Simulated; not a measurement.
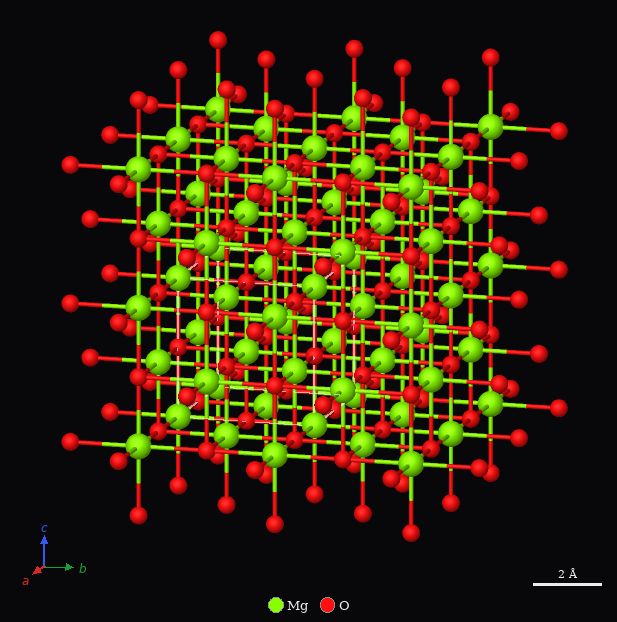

The crystal in a ball-and-stick representation, seen slightly off an axis. The solid box is one conventional unit cell, and 2×2×2 cells are shown. A few atoms beyond the faces are included. Cell: a = 4.194 Å, b = 4.194 Å, c = 4.194 Å, α = 90.00°, β = 90.00°, γ = 90.00°.

Its composition is MgO. The atoms follow space group Fm-3m (No. 225); the Bravais lattice is face-centred cubic. The arrangement is known as rock salt (NaCl type). One cell contains 4 Mg, 4 O, 8 atoms in all. Mg is linked to six O in an octahedral arrangement at about 2.1 Å. Each O atom is coordinated by six Mg in an octahedral arrangement at about 2.1 Å. The bonds build a three-dimensional framework.

The starting point was a structure listed in the Materials Project. Earlier steps of the study, as a rule a relaxation of our own, may have changed the cell and positions, so they can lie some per cent off the listed ones. The program was used for an electronic-structure calculation on it.

At this level of theory the run's own cell isn't at rest (compressed, at 7 GPa), so its distances can differ from those at equilibrium, the more so the softer the solid.

A run of the PBE single point behind this (2 atoms in its input) took 0.83 s on 4 threads of Arm Neoverse V1, with a peak memory of 0.25 GiB. Command: `dft run input.yaml --threads 4 --pin off --max-ram 6144MiB --backend cpu --events-out ev --progress --plain --runs-dir out`. The host was shared with other jobs. The program was a development build.
